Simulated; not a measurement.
# Run report: H₂, geometry relaxation

H₂, computed with RKS PBE0-D4/def2-TZVP.

Figures and captions count atoms from 1; the log counts them from 0 in places.

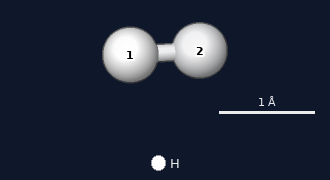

Figure 1. The structure as given in the input (ball-and-stick view, seen at a tilt; atoms are numbered from 1 in the order of the input). Bond lengths as drawn: H–H 0.75 Å.

### Summary

```tsv
quantity	value
outcome	converged
total energy	−31.7903 eV
mean-field energy	−31.7887 eV
dispersion energy	−0.0016 eV
SCF solution under orbital rotations	stable
largest force (length of the vector) at the end	0.002 eV/Å
dipole moment	0.00 D
hardware	4 CPU threads, shared host
peak memory	1 GiB
```

### Input file
```yaml
crystal:
  periodic: [false, false, false]
  atoms:
    - {symbol: H, position_ang: [2.297948, 2.111609, 1.298316]}
    - {symbol: H, position_ang: [2.283495, 2.847300, 1.161643]}
basis:
  gaussian: {orbitals: def2-TZVP}
hamiltonian: {xc: pbe0, dispersion: d4}
relax: {f_tol: 0.005, max_steps: 200}
```

Launched with:
```bash
dft run in.yaml --threads 4 --pin off --events-out ev --progress --plain --max-ram 41984MiB --backend cpu
```

### What the program printed
```
Functional definition: PBE0
  name "PBE0"
  cite "Adamo & Barone, J. Chem. Phys. 110, 6158 (1999) doi:10.1063/1.478522"
  cite "Perdew, Burke & Ernzerhof, Phys. Rev. Lett. 77, 3865 (1996) doi:10.1103/PhysRevLett.77.3865"
  parent pbe
  parameter a = 0.25
  parameter kappa = 0.804
  parameter beta = 0.06672455060314922
  exchange = (1 - a)*pbe_x(kappa = kappa, mu = beta*pi^2/3) + a*exact_x
  correlation = pbe_c(beta = beta)
88 factors; their error is unknown
mean field evaluation 1: about -31.7049 eV, gradient 5.0e0 eV
mean field evaluation 2: about -31.7887 eV, gradient 7.3e-1 eV
mean field evaluation 4: about -31.7885 eV, gradient 6.0e-2 eV
mean field evaluation 8: about -31.7886 eV, gradient 1.7e-5 eV
mean field -31.78855679 eV, -1.1682079152 hartree, gradient 1.7e-5 eV, S^2 0.000000; 0 other end points of the search recorded, 0 dependent functions left out
the calculation of the forces begins
reference -31.78857267 eV, -1.1682084987 hartree; 1, 1 occupied and 11, 11 virtual orbitals, 88 factors
relax step   1: F+E_penalty+E_count = -31.79016413 eV  Δ(F+E_penalty+E_count) = +0.000e0 eV  max|allowed force component| = 8.111e-2 eV/Å  Δτ_max = 0.0000 Å  (15 SCF iters, accepted)
these checks for a lower state are left out or cut short: starts, cluster_reference, orbital_swaps, neighbouring_geometries, increment
88 factors; their error is unknown
mean field evaluation 16: about -31.7887 eV, gradient 9.2e-6 eV
mean field -31.78865270 eV, -1.1682114395 hartree, gradient 9.2e-6 eV, S^2 0.000000; 0 other end points of the search recorded, 0 dependent functions left out
the calculation of the forces begins
reference -31.78866856 eV, -1.1682120225 hartree; 1, 1 occupied and 11, 11 virtual orbitals, 88 factors
relax step   2: F+E_penalty+E_count = -31.79025925 eV  Δ(F+E_penalty+E_count) = -9.512e-5 eV  max|allowed force component| = 1.770e-3 eV/Å  Δτ_max = 0.0011 Å  (14 SCF iters, accepted)
88 factors; their error is unknown
mean field -31.78865270 eV, -1.1682114395 hartree, gradient 9.3e-6 eV, S^2 0.000000; 1 other end points of the search recorded, 0 dependent functions left out
the calculation of the forces begins
reference -31.78866856 eV, -1.1682120225 hartree; 1, 1 occupied and 11, 11 virtual orbitals, 88 factors
Total energy: -31.79027512 eV, -1.1682710623 hartree
Atom 0 at     2.297926     2.112716     1.298110 Å, force    -0.000035     0.001770    -0.000329 eV/Å
Atom 1 at     2.283517     2.846193     1.161849 Å, force     0.000035    -0.001770     0.000329 eV/Å
Dipole moment:     0.000000     0.000000    -0.000000 e Å
```

### Trajectory as extended XYZ (Å, eV, eV/Å), 2 frames, from step=1 to step=2
```
2
Properties=species:S:1:pos:R:3:forces:R:3 step=1 energy=-31.79016
H     2.2979    2.1116    1.2983   -0.0016   0.0811  -0.0151
H     2.2835    2.8473    1.1616    0.0016  -0.0811   0.0151
2
Properties=species:S:1:pos:R:3:forces:R:3 step=2 energy=-31.79026
H     2.2979    2.1127    1.2981    0.0000   0.0018  -0.0003
H     2.2835    2.8462    1.1618    0.0000  -0.0018   0.0003
```

Run time: the PBE0-D4/def2-TZVP relaxation behind this (2 atoms in its input) took 0.15 s on 4 threads of AMD EPYC 7R13. The machine was shared, and the program was a development build.
